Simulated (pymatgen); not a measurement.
# CuSeO₃ seen with X-rays and with neutrons

CuSeO₃, orthorhombic, space group Pnma (No. 62), with a = 6.152 Å, b = 7.307 Å and c = 5.477 Å (computed by DFT). Both patterns were computed from this one structure by kinematic theory, for Co Kα radiation (1.7903 Å) and neutrons of 1.594 Å (nuclear scattering alone). The axis Q = 4π sin θ/λ doesn’t depend on the wavelength, so lines of the same planes stand at the same place.

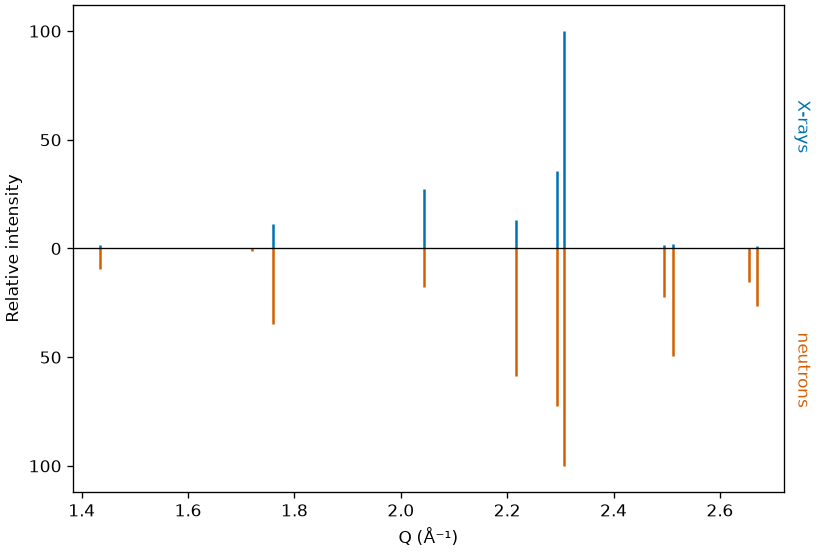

(121), at d = 2.725 Å, is the strongest line with both in the range shown. (102) goes from 2 % with X-rays to 49 % with neutrons. X-rays scatter from electrons, so Se with 34 of them outweighs O with 8, and the atoms' scattering falls off towards high Q. Neutrons scatter from nuclei, without such a fall-off, and with scattering lengths that have nothing to do with the number of electrons: 8.0 fm for Se, 7.7 fm for Cu and 5.8 fm for O. Both patterns are scaled to their strongest line in the range shown; lines under about 1 % are missing. The run says nothing on whether this crystal structure is the stable one.

Measured cost of the runs behind these results (pymatgen, CuSeO3), all on 1 thread of Arm Neoverse V1, shared host:

| run | wall time |
| --- | --- |
| X-ray powder pattern | 1.7 s |
| neutron powder pattern | 1.8 s |
